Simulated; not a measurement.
# The crystal structure of LiH

LiH in the cubic space group Fm3̄m, a = 4.007 Å. The picture shows the structure after relaxing cell and atoms with PBE.

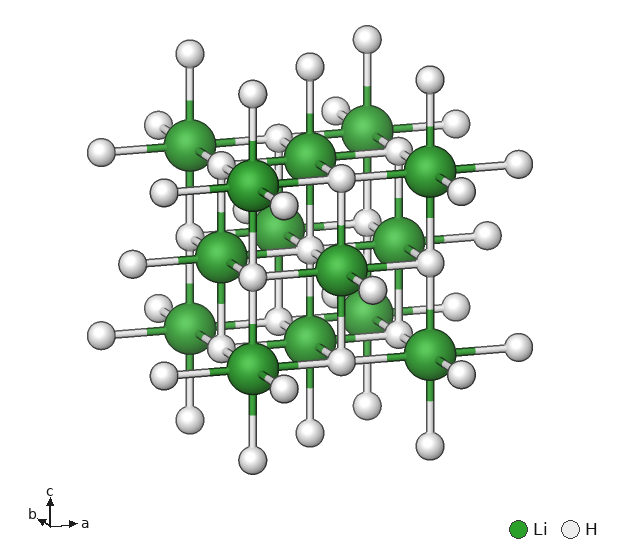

Atoms beyond the cell are drawn where they complete the neighbours of those inside.

## Read from the plot

1. By how many H atoms is Li surrounded, and in which shape?
2. And seen from H: to which atoms is it bound?
3. Which formula do these two numbers give?

## Answers

1. Six H, at the corners of a regular octahedron, 2.00 Å away.
2. To six Li.
3. Each Li has 6 bonds to H and each H has 6 to Li, so there is 6/6 = 1 H for each Li: LiH.

Cost of the run (cell relaxation, PBE, LiH, 2 atoms, k-mesh 10×10×10, cutoff 420 eV): 0.87 s of wall time on 4 threads of Arm Neoverse V1, shared host.
